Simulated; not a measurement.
## V_C-V_C (−1) in a 128-atom cell of C (Fd-3m)

Wanted: the geometry of V_C-V_C at charge −1 in C (Fd-3m), and the states that it brings. We take a cell of 128 host atoms with 2 C taken out.

Calculated with an electronic-structure code; plane-wave PAW DFT, PBEsol; relaxation and single points of a defect supercell at fixed charge in a uniform background.

## (1) The structure

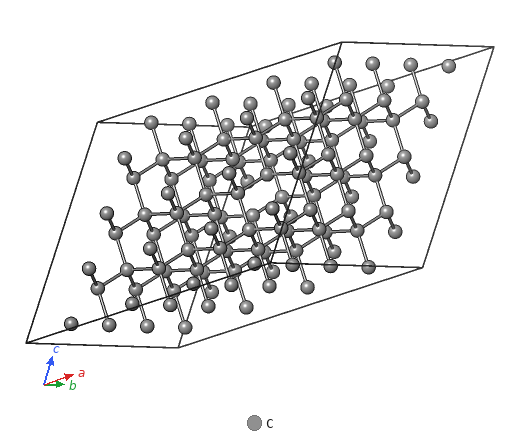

Start, viewed from a free direction; carbon grey. Bonds to atoms that aren't drawn are left out.

The cell holds 126 atoms: 126 C. Its edges and angles: a = 10.052 Å, b = 10.052 Å, c = 10.052 Å, α = 60.0°, β = 60.0°, γ = 60.0°. It derives from C (space group Fd-3m). Nearest the centre at fractional (0.406, 0.531, 0.531): C54 at 1.94 Å, C53 at 1.94 Å, C84 at 1.94 Å, C83 at 1.94 Å, C77 at 1.94 Å, C60 at 1.94 Å, C76 at 2.63 Å, C55 at 2.63 Å. The cell carries charge −1.

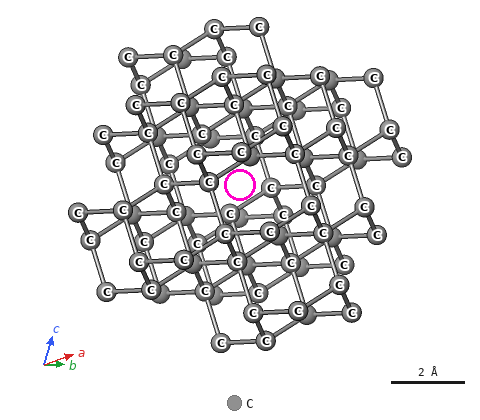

The atoms within 5 Å of the centre. A ring marks the centre wherever it is empty.

The host's dielectric constants go in as inputs: 5.87 for the electrons alone, 5.87 with the ions, from a response run on this crystal (DFPT, PBEsol) at that run's own cell.

The cell's shortest repeat is 10.1 Å.

Spin is on, and the cell's moment is fixed at 1 μB.

## (2) Relaxation, PBEsol

Each atom starts 0.05 Å or so off its site in a random direction: a symmetric start keeps its symmetry, and would miss off-centre moves and Jahn–Teller distortions. Forces are taken at one point at (¼, ¼, ¼). The cell holds 1 electron more than the neutral one, with a uniform background that keeps it neutral on the whole. The electron count is odd, so at least one spin is unpaired; this run locks the moment at 1 μB.

Contents of qm1_M1.relax/input.yaml:

```yaml
crystal:
  lattice:
    - [0.0, 1.77688093, 1.77688093]
    - [1.77688093, 0.0, 1.77688093]
    - [1.77688093, 1.77688093, 0.0]
  atoms:
    - { symbol: C, position: [0.0, 0.0, 0.0] }
    - { symbol: C, position: [0.25, 0.25, 0.25] }
  supercell: [4, 4, 4]
  defects: [{ vacancy: 84 }, { vacancy: 53 }]
total_charge: -1
basis:
  ecutwfc: 420
  xc_grid: 2
hamiltonian:
  xc: pbesol
  pseudopotentials: { kind: paw, paw: { folder: soft_1 }, xc_functional: pbe }
kpoints:
  mp_grid: { grid: [1, 1, 1], shift: [0.25, 0.25, 0.25] }
magnetization:
  spin_polarized: true
  initial_magnetization: 1
  spin_locking: { lock_magnetization: hard }
scf:
  occupations: { method: fixed }
  max_iter: 60
output:
  forces: true
  charged_corrections:
    epsilon: 5.87
    static_epsilon: 5.87
    defect_position: [0.40625, 0.53125, 0.53125]
relax:
  f_tol: 0.02
  max_steps: 80
  random_displacement: { amplitude: 0.05, seed: 43 }
checkpoint:
  write: "../qm1_M1.relax.run"
  compress: false
  write_wavefunctions: true
  write_every: 100000
```

The run is started by

```sh
$ dft run input.yaml --threads 4 --pin off --max-ram 15073MiB --backend cpu --events-out ev --progress --plain --runs-dir out
```

Numbers of over 12 decimals in the logs are rounded to 6 here.

What it wrote:

```text
[... repeated set-up lines and file paths are left out, and long positions are rounded to six places ...]
Engine: dft, aarch64-unknown-linux-gnu
Pseudopotentials: kind: paw
Pseudopotential: C, paw, valence charge 4, recommended cutoff 420 eV (normal), soft_1/C.paw
Functional definition: PBEsol
  exchange = pbesol_x
  correlation = pbesol_c
Crystal: 126 atoms, lattice volume = 718.100 Å³
Basis set: ecut = 420 eV, 14163 PW (Γ), exchange–correlation on 144×144×144 points (8 copies of the dense FFT grid, shifted against one another)
Bands: 379, of which v1, the nominal top of the filled ones, is band 253 counted from 1 (252 counted from 0)
Symmetry: 1 space group operations
k-points: 1
Non-local potential: C, projectors of the file, l = 0: 2, l = 1: 2, l = 2: 1
PAW form: soft (Blöchl's): semilocal exchange-correlation on the pseudo side does not see the compensation charge
PAW frozen core: C, regenerated for the run's functional, and the local potential with it (the file was generated under x = pbe(κ = 0.804, μ = 0.219515), c = pbe(β = 0.066725))
PAW one-centre angular grid: C, 110 points (default); XC on 64 Gauss nodes
Initial density: superposition of atomic densities (chi_scale 0.1, normalization cell)
Starting moments: Σ|m| = 1 μB on 126 of 126 sites
Initial wavefunctions: pseudopotential atomic-orbital guess
Functional: x = pbesol(κ = 0.804, μ = 0.123457), c = pbesol(β = 0.046)
SCF iter   1: F=—  HF=-31081.824247 eV  |F-HF|=—  |Δ(HF+E_count)|=         —  Δρ=6.90e-2 (↑6.87e-2 ↓6.90e-2)  dr2=9.49e1  dr2_m=1.06e-1  M=1.000 μB ∫|m|=1.002 μB  β_m=0.30  ethr=3.10e-3  ⟨swp⟩=5.0  Hψ=2560  notcnv=0  defer=248
preconditioner: auto → Resta (q_TF=auto, 2.573 Å⁻¹)  ε∞=4.3  [insulator: Δε(μ)=0.097 eV  Ē_g=17.077 eV  n_scr=180 (ndim 8)  ℏωp=31.1 eV  f_vac=0.000  ε∞_Penn≈4.3]
spin=Collinear: Resta preconditioning applied to the charge; magnetization (m = ρ↑ − ρ↓) channel mixes plain (no charge-response kernel on spin).
SCF iter   2: F=—  HF=-31064.730003 eV  |F-HF|=—  |Δ(HF+E_count)|=    1.71e1  Δρ=5.01e-2 (↑4.99e-2 ↓5.01e-2)  dr2=5.06e1  dr2_m=5.87e-2  M=1.000 μB ∫|m|=1.010 μB  β_m=0.65  ethr=3.10e-3  ⟨swp⟩=3.0  Hψ=1284  notcnv=0  defer=248
SCF iter   3: F=—  HF=-31047.123903 eV  |F-HF|=—  |Δ(HF+E_count)|=    1.76e1  Δρ=1.80e-2 (↑1.64e-2 ↓1.80e-2)  dr2=1.41e1  dr2_m=2.16e-1  M=1.000 μB ∫|m|=1.125 μB  β_m=0.50  ethr=3.10e-3  ⟨swp⟩=3.0  Hψ=1045  notcnv=0  defer=248
SCF iter   4: F=—  HF=-31045.322413 eV  |F-HF|=—  |Δ(HF+E_count)|=    1.80e0  Δρ=7.87e-3 (↑4.08e-3 ↓7.87e-3)  dr2=9.25e-1  dr2_m=6.01e-2  M=1.000 μB ∫|m|=1.098 μB  β_m=0.53  ethr=2.79e-3  ⟨swp⟩=3.0  Hψ=794  notcnv=0  defer=246
SCF iter   5: F=—  HF=-31045.297789 eV  |F-HF|=—  |Δ(HF+E_count)|=   2.46e-2  Δρ=3.62e-3 (↑3.14e-3 ↓3.62e-3)  dr2=2.76e-1  dr2_m=1.10e-2  M=1.000 μB ∫|m|=1.105 μB  β_m=0.74  ethr=1.83e-4  ⟨swp⟩=3.0  Hψ=603  notcnv=0  defer=249
SCF iter   6: F=—  HF=-31045.403145 eV  |F-HF|=—  |Δ(HF+E_count)|=   1.05e-1  Δρ=4.07e-3 (↑3.01e-3 ↓4.07e-3)  dr2=5.75e-1  dr2_m=1.22e-2  M=1.000 μB ∫|m|=1.107 μB  β_m=0.58  ethr=5.47e-5  ⟨swp⟩=3.0  Hψ=844  notcnv=0  defer=249
SCF iter   7: F=—  HF=-31045.372097 eV  |F-HF|=—  |Δ(HF+E_count)|=   3.10e-2  Δρ=1.61e-3 (↑1.61e-3 ↓1.21e-3)  dr2=1.09e-1  dr2_m=1.21e-3  M=1.000 μB ∫|m|=1.121 μB  β_m=0.60  ethr=5.47e-5  ⟨swp⟩=3.0  Hψ=657  notcnv=0  defer=249
SCF iter   8: F=—  HF=-31045.365825 eV  |F-HF|=—  |Δ(HF+E_count)|=   6.27e-3  Δρ=5.70e-4 (↑5.70e-4 ↓2.26e-4)  dr2=5.57e-3  dr2_m=4.36e-4  M=1.000 μB ∫|m|=1.126 μB  β_m=0.52  ethr=2.16e-5  ⟨swp⟩=2.5  Hψ=530  notcnv=0  defer=246
SCF iter   9: F=—  HF=-31045.365150 eV  |F-HF|=—  |Δ(HF+E_count)|=   6.74e-4  Δρ=3.29e-4 (↑1.98e-4 ↓3.29e-4)  dr2=1.44e-3  dr2_m=2.97e-4  M=1.000 μB ∫|m|=1.130 μB  β_m=0.66  ethr=1.10e-6  ⟨swp⟩=2.0  Hψ=721  notcnv=0  defer=242
SCF iter  10: F=—  HF=-31045.365432 eV  |F-HF|=—  |Δ(HF+E_count)|=   2.82e-4  Δρ=1.69e-4 (↑1.62e-4 ↓1.69e-4)  dr2=2.88e-4  dr2_m=1.43e-4  M=1.000 μB ∫|m|=1.138 μB  β_m=0.83  ethr=2.84e-7  ⟨swp⟩=2.5  Hψ=793  notcnv=0  defer=242
SCF iter  11: F=—  HF=-31045.365699 eV  |F-HF|=—  |Δ(HF+E_count)|=   2.67e-4  Δρ=2.23e-4 (↑1.42e-4 ↓2.23e-4)  dr2=9.58e-4  dr2_m=9.80e-5  M=1.000 μB ∫|m|=1.144 μB  β_m=0.65  ethr=5.70e-8  ⟨swp⟩=3.0  Hψ=1009  notcnv=0  defer=242  recentre
SCF iter  12: F=—  HF=-31045.365752 eV  |F-HF|=—  |Δ(HF+E_count)|=   5.36e-5  Δρ=1.07e-4 (↑1.07e-4 ↓6.24e-5)  dr2=4.96e-5  dr2_m=4.32e-5  M=1.000 μB ∫|m|=1.159 μB  β_m=0.83  ethr=5.70e-8  ⟨swp⟩=3.0  Hψ=983  notcnv=0  defer=243
SCF iter  13: F=—  HF=-31045.365938 eV  |F-HF|=—  |Δ(HF+E_count)|=   1.85e-4  Δρ=1.37e-4 (↑8.91e-5 ↓1.37e-4)  dr2=8.73e-5  dr2_m=7.58e-5  M=1.000 μB ∫|m|=1.184 μB  β_m=0.91  ethr=9.81e-9  ⟨swp⟩=3.5  Hψ=1099  notcnv=0  defer=244
SCF iter  14: F=—  HF=-31045.366138 eV  |F-HF|=—  |Δ(HF+E_count)|=   2.00e-4  Δρ=1.76e-4 (↑1.76e-4 ↓1.35e-4)  dr2=3.39e-4  dr2_m=1.20e-4  M=1.000 μB ∫|m|=1.201 μB  β_m=0.42  ethr=9.81e-9  ⟨swp⟩=3.5  Hψ=1035  notcnv=0  defer=244  recentre
SCF iter  15: F=-31045.366348 eV  HF=-31045.366276 eV  |F-HF|=7.16e-5  |Δ(HF+E_count)|=   1.38e-4  Δρ=1.63e-4 (↑1.41e-4 ↓1.63e-4)  dr2=6.66e-5  dr2_m=1.42e-4  M=1.000 μB ∫|m|=1.218 μB  β_m=0.49  ethr=9.81e-9  ⟨swp⟩=3.5  Hψ=1034  notcnv=0  defer=244
SCF iter  16: F=-31045.367331 eV  HF=-31045.367098 eV  |F-HF|=2.33e-4  |Δ(HF+E_count)|=   8.22e-4  Δρ=2.25e-4 (↑2.13e-4 ↓2.25e-4)  dr2=5.07e-5  dr2_m=3.08e-4  M=1.000 μB ∫|m|=1.279 μB  β_m=0.69  ethr=9.81e-9  ⟨swp⟩=4.0  Hψ=1303  notcnv=0  defer=249
SCF iter  17: F=-31045.370372 eV  HF=-31045.369744 eV  |F-HF|=6.29e-4  |Δ(HF+E_count)|=   2.65e-3  Δρ=3.45e-4 (↑3.45e-4 ↓3.35e-4)  dr2=5.16e-5  dr2_m=7.55e-4  M=1.000 μB ∫|m|=1.403 μB  β_m=0.79  ethr=9.81e-9  ⟨swp⟩=5.0  Hψ=1548  notcnv=0  defer=249
SCF iter  18: F=-31045.378744 eV  HF=-31045.377666 eV  |F-HF|=1.08e-3  |Δ(HF+E_count)|=   7.92e-3  Δρ=4.97e-4 (↑4.97e-4 ↓4.37e-4)  dr2=2.16e-4  dr2_m=1.41e-3  M=1.000 μB ∫|m|=1.655 μB  β_m=0.85  ethr=9.81e-9  ⟨swp⟩=5.5  Hψ=1729  notcnv=0  defer=249
SCF iter  19: F=-31045.387474 eV  HF=-31045.389368 eV  |F-HF|=1.89e-3  |Δ(HF+E_count)|=   1.17e-2  Δρ=3.65e-4 (↑3.65e-4 ↓2.22e-4)  dr2=2.63e-3  dr2_m=2.47e-4  M=1.000 μB ∫|m|=2.095 μB  β_m=0.95  ethr=9.81e-9  ⟨swp⟩=6.0  Hψ=2204  notcnv=0  defer=249
SCF iter  20: F=-31045.380560 eV  HF=-31045.385866 eV  |F-HF|=5.31e-3  |Δ(HF+E_count)|=   3.50e-3  Δρ=6.55e-4 (↑6.55e-4 ↓6.49e-4)  dr2=8.38e-3  dr2_m=1.77e-3  M=1.000 μB ∫|m|=2.265 μB  β_m=0.95  ethr=9.81e-9  ⟨swp⟩=6.0  Hψ=1724  notcnv=0  defer=249  recentre
[...]
[... the SCF cycles and remarks between the steps are left out from here to the last step ...]
relax step   2: F+E_penalty+E_count = -31051.27983549 eV  Δ(F+E_penalty+E_count) = -5.890e0 eV  max|allowed force component| = 2.289e0 eV/Å  Δτ_max = 0.0933 Å  (10 SCF iters, dr2 threshold 1.00e-4 eV, accepted)
relax step   3: F+E_penalty+E_count = -31052.75051089 eV  Δ(F+E_penalty+E_count) = -1.471e0 eV  max|allowed force component| = 2.824e-1 eV/Å  Δτ_max = 0.0555 Å  (10 SCF iters, dr2 threshold 1.00e-4 eV, accepted)
relax step   4: F+E_penalty+E_count = -31052.76108870 eV  Δ(F+E_penalty+E_count) = -1.058e-2 eV  max|allowed force component| = 7.232e-2 eV/Å  Δτ_max = 0.0144 Å  (9 SCF iters, dr2 threshold 4.99e-6 eV, accepted)
relax step   5: F+E_penalty+E_count = -31052.76209722 eV  Δ(F+E_penalty+E_count) = -1.009e-3 eV  max|allowed force component| = 1.559e-2 eV/Å  Δτ_max = 0.0045 Å  (11 SCF iters, accepted)
SCF iter   1: F=—  HF=-31052.762891 eV  |F-HF|=—  |Δ(HF+E_count)|=         —  Δρ=7.46e-5 (↑5.58e-5 ↓7.46e-5)  dr2=9.52e-5  dr2_m=4.59e-6  M=1.000 μB ∫|m|=2.383 μB  β_m=0.30  ethr=1.57e-7  ⟨swp⟩=4.0  Hψ=1422  notcnv=0  defer=247
SCF iter   2: F=—  HF=-31052.762178 eV  |F-HF|=—  |Δ(HF+E_count)|=   7.13e-4  Δρ=4.10e-5 (↑3.85e-5 ↓4.10e-5)  dr2=2.25e-5  dr2_m=1.55e-6  M=1.000 μB ∫|m|=2.383 μB  β_m=0.41  ethr=1.88e-8  ⟨swp⟩=2.0  Hψ=779  notcnv=0  defer=236
SCF iter   3: F=—  HF=-31052.762173 eV  |F-HF|=—  |Δ(HF+E_count)|=   4.43e-6  Δρ=2.63e-5 (↑1.81e-5 ↓2.63e-5)  dr2=7.63e-6  dr2_m=1.01e-6  M=1.000 μB ∫|m|=2.383 μB  β_m=0.48  ethr=4.45e-9  ⟨swp⟩=3.0  Hψ=999  notcnv=0  defer=236
SCF iter   4: F=—  HF=-31052.762173 eV  |F-HF|=—  |Δ(HF+E_count)|=   6.89e-7  Δρ=8.73e-6 (↑5.84e-6 ↓8.73e-6)  dr2=2.83e-7  dr2_m=2.94e-7  M=1.000 μB ∫|m|=2.383 μB  β_m=0.74  ethr=1.51e-9  ⟨swp⟩=2.0  Hψ=857  notcnv=0  defer=236
SCF iter   5: F=—  HF=-31052.762173 eV  |F-HF|=—  |Δ(HF+E_count)|=   5.15e-7  Δρ=6.69e-6 (↑2.67e-6 ↓6.69e-6)  dr2=2.54e-7  dr2_m=1.36e-7  M=1.000 μB ∫|m|=2.383 μB  β_m=0.87  ethr=1.98e-11  ⟨swp⟩=4.5  Hψ=2096  notcnv=0
SCF iter   6: F=—  HF=-31052.762174 eV  |F-HF|=—  |Δ(HF+E_count)|=   2.61e-7  Δρ=3.56e-6 (↑2.61e-6 ↓3.56e-6)  dr2=1.76e-7  dr2_m=4.07e-8  M=1.000 μB ∫|m|=2.383 μB  β_m=0.84  ethr=5.03e-11  ⟨swp⟩=3.0  Hψ=1019  notcnv=0  defer=236
iter 7 did not close the SCF: its close was put off for a magnetic moment that had not settled (scf_convergence_deferred on its scf_iter line)
SCF iter   7: F=-31052.762174 eV  HF=-31052.762174 eV  |F-HF|=9.44e-9  |Δ(HF+E_count)|=   5.20e-8  Δρ=1.11e-6 (↑1.10e-6 ↓1.11e-6)  dr2=1.85e-8  dr2_m=5.11e-9  M=1.000 μB ∫|m|=2.383 μB  β_m=0.90  ethr=1.98e-11  ⟨swp⟩=2.0  Hψ=2271  notcnv=0
SCF iter   8: F=-31052.762174 eV  HF=-31052.762174 eV  |F-HF|=8.85e-9  |Δ(HF+E_count)|=   1.05e-8  Δρ=6.51e-7 (↑6.51e-7 ↓5.80e-7)  dr2=1.15e-8  dr2_m=1.10e-9  M=1.000 μB ∫|m|=2.383 μB  ethr=3.66e-12  ⟨swp⟩=1.0  Hψ=1792  notcnv=0
SCF 6 converged in 8 iterations: F = -31052.762174 eV  dr2 = 1.15e-8
relax step   6: F+E_penalty+E_count = -31052.76217360 eV  Δ(F+E_penalty+E_count) = -7.638e-5 eV  max|allowed force component| = 3.002e-3 eV/Å  Δτ_max = 0.0011 Å  (8 SCF iters, accepted)
NSCF: frozen V_eff on 1 k-points
the band table was solved once a step of the walk had ended and its energy, with any forces and stress, was formed, with the checks that follow a solve (3671 applications of the Hamiltonian). They found nothing against the state; [...]
SCF converged after 8 iterations
Stability checked in part: among states of this total moment the steps that led to this state did not find it unstable. No probe was made; neither looks for a lower state of another moment (fixed_total_moment; see scf.lower_state_search)
Magnetization: 1.0000 μB (253.0000 up, 252.0000 down)
Absolute magnetization: 2.3874 μB (∫|ρ↑−ρ↓|, with the PAW one-centre terms)
Spin contamination: 0.5617 ħ² per cell (⟨S²⟩ above its minimum at these occupations)
Per-site moments (μB) at R_I (Å): [(-0.000255415, 0.634797), (0.000552067, 0.634565), (-0.000664425, 0.634713), [... 123 left out ...]
Free energy (F): -31052.762174 eV
Harris-Foulkes:  -31052.762174 eV  (|F-HF|=8.85e-9)
Internal energy: -31052.762174 eV  (E = F + TS)
E sigma→0 (E₀):  -31052.762174 eV
Fermi energy:    14.607148 (↑ 14.571281, ↓ 14.607148) eV
--- Per-component energies (eV) ---
  E_band       = 2121.988680
  E_kinetic    = 11357.628648
  E_local      = -7479.864309  (includes V_loc(G=0)·N_el)
  E_nonlocal   = 2900.151895
  E_hartree    = 1872.785753
  E_xc         = -5984.946103
  E_vxc        = -7414.965356  (∫ρ·V_xc dr)
  E_paw        = -12107.946620  (= ΣΔE_a)
  E_vpaw       = -986.536224  (= ΣTr[D̂ρ^β])
  E_aug_tail   = 0.002563  (compensation charges beyond the density's cutoff)
  E_ewald      = -21613.232662
  E_core_change = 2.658661  (= ΣΔE_core)
  E_smearing   = -0.000000  (= −TS)
  E_closure    = 0.000000  (closes the sum)
  E_deformation_potential = -21.467516  (in the stress; not in F)
  Σ components = -31052.762174   (vs F -31052.762174, Δ=0.00e0)
--- Forces (eV/Å), atoms counted from 1 ---
  atom   1  C     -0.00005242    -0.00062866    -0.00058758
  atom   2  C      0.00078316    -0.00042244     0.00050757
  [... 50 atoms left out ...]
  atom  53  C      0.00085694     0.00125474     0.00254984
  atom  54  C      0.00082616     0.00040518     0.00141836
  [... 5 atoms left out ...]
  atom  60  C     -0.00170572     0.00118770    -0.00076618
  [... 16 atoms left out ...]
  atom  77  C      0.00016226    -0.00037773    -0.00031509
  atom  78  C      0.00165573     0.00006732    -0.00010903
  [... 4 atoms left out ...]
  atom  83  C      0.00021008    -0.00041683    -0.00025273
  atom  84  C     -0.00009396    -0.00075074     0.00059465
  atom  85  C      0.00155345    -0.00132988    -0.00069556
  [... 3 atoms left out ...]
  atom  89  C      0.00098511    -0.00028121    -0.00300223
  [... 1 atom left out ...]
  atom  91  C     -0.00115165    -0.00048974    -0.00145096
  [... 35 atoms left out ...]
  max |Σ_I F_I| component: 3.09e-5 eV/Å
--- Charged-cell corrections in eV (Makov–Payne, q = -1.000 e, ε = 5.870) ---
  F (periodic)     = -31052.762174  (uncorrected; the corrections below are reported, never added to it)
  E_corr1          = +0.395605  (monopole, q²α_M/2εL)
  F Makov-Payne    = -31052.366569  (F + E_corr1; no measured alignment; for a localised charge, not one spread in a band: unchecked)
  no potential alignment in this run, which stands beside a crystal: run the host's input off dft write-host-input, and read the two finished runs by dft place-levels (neither reads a slab, a wire or a sheet, whose cell leaves a vacuum)
--- Band table (eV) ---
  k-point 0 ↑: bands = ["-8.3468", "-7.4850", "-6.9439", "-6.9303", [... 371 left out ...] "24.0052", "24.0372", "24.0559", "24.1325"]
  k-point 0 ↓: bands = ["-8.3415", "-7.4789", "-6.9355", "-6.9254", [... 371 left out ...] "24.0124", "24.0495", "24.0662", "24.1417"]
--- Relaxed structure (6 steps of the walk, 6 accepted, 0 SCFs on fresh bases) ---
  F+E_penalty+E_count = -31052.76217360 eV   max|allowed force component| = 3.002e-3 eV/Å
  atoms:
    - { symbol: C, position: [-0.000198, -0.000292, -0.000147] }
    - { symbol: C, position: [0.062524, 0.062219, 0.062363] }
    [... 50 atoms left out ...]
    - { symbol: C, position: [0.246517, 0.495066, 0.495220] }
    - { symbol: C, position: [0.246091, 0.499792, 0.758004] }
    [... 5 atoms left out ...]
    - { symbol: C, position: [0.246092, 0.757881, 0.499932] }
    [... 16 atoms left out ...]
    - { symbol: C, position: [0.565976, 0.303433, 0.563195] }
    - { symbol: C, position: [0.499557, 0.253549, 0.746099] }
    [... 4 atoms left out ...]
    - { symbol: C, position: [0.565976, 0.563054, 0.303576] }
    - { symbol: C, position: [0.565321, 0.566125, 0.566269] }
    - { symbol: C, position: [0.499575, 0.500578, 0.747935] }
    [... 3 atoms left out ...]
    - { symbol: C, position: [0.499561, 0.745965, 0.253687] }
    [... 1 atom left out ...]
    - { symbol: C, position: [0.499571, 0.747799, 0.500724] }
    [... 35 atoms left out ...]
```

Run time: 5 min. Hardware: 4 threads of Arm Neoverse V2, shared host; peak memory 3.2 GiB.

The steps of the relaxation:

| step | energy less that of the first step (eV) | largest force component (eV/Å) |
| --- | --- | --- |
| 1 | 0.0000 | 4.2214 |
| 2 | -5.8902 | 2.2886 |
| 3 | -7.3609 | 0.2824 |
| 4 | -7.3715 | 0.0723 |
| 5 | -7.3725 | 0.0156 |
| 6 | -7.3726 | 0.0030 |

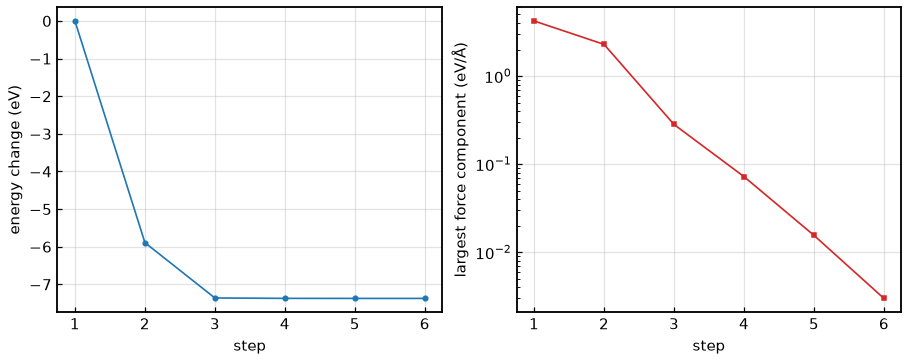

Energy and largest force along the relaxation.

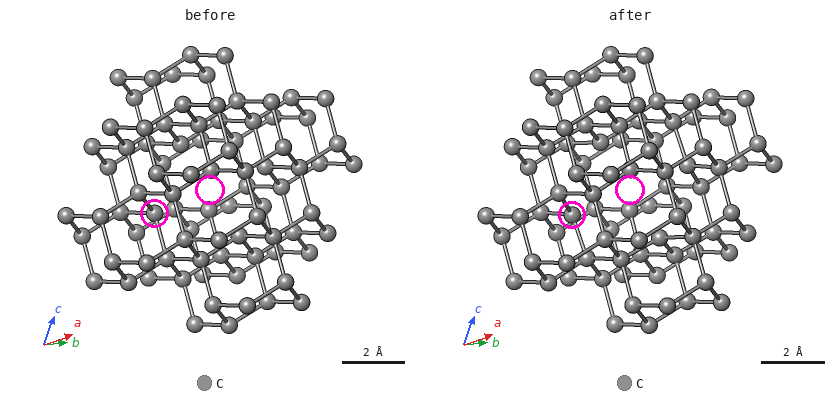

Before and after: the atoms that start within 5 Å of the centre. C53, which moves most, is ringed if it is among them. A ring with no atom in it marks the empty centre.

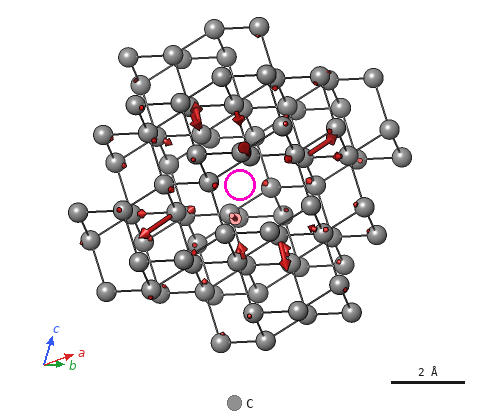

Displacements in the relaxation from the typed sites near the centre, exaggerated, the mean shift taken out; the longest in the cell stands for 0.10 Å. A ring marks the centre wherever it is empty.

The atoms that moved most (Å, from the sites as typed, ahead of the random displacement, the mean shift of all atoms taken out):

```
atom      dx      dy      dz  length
 C53  -0.066  -0.056  -0.056   0.103
 C84   0.056   0.049   0.049   0.090
 C83  -0.056  -0.036   0.032   0.074
 C77  -0.056   0.032  -0.036   0.074
 C60   0.059  -0.026   0.032   0.072
 C54   0.059   0.032  -0.026   0.072
 C48  -0.003  -0.029   0.033   0.044
 C59  -0.003   0.033  -0.029   0.044
```

The largest force component ends at 0.0030 eV/Å, within the tolerance of 0.02 eV/Å. The energy fell by 7.37 eV, counted from the randomly displaced start.

Neighbours of the ideal centre at the end:

```
atom  distance (Å)
 C60         2.001
 C54         2.001
 C83         2.006
 C77         2.007
 C84         2.012
 C53         2.034
 C59         2.585
 C48         2.587
 C89         2.590
 C78         2.591
 C91         2.607
 C85         2.608
 C61         2.612
 C55         2.613
 C52         2.619
 C46         2.620
```

[end of part 1 of 2]

[Logs are printed without paths, hosts, clocks, repeated set-up lines and the standing remarks that a program may print on its own settings, such as how far it seeks lower states.]

[Hosts, paths, dates, database ids (printed as entryN), source tags and the programs' standing remarks are cut or masked in the printed files.]

[A defect's name tells the site on which it was built; relaxed atoms can leave that site.]

[For some hosts the program warned that the k-mesh of the response run may be too coarse for force constants and the static dielectric constant; such warnings are not shown here.]
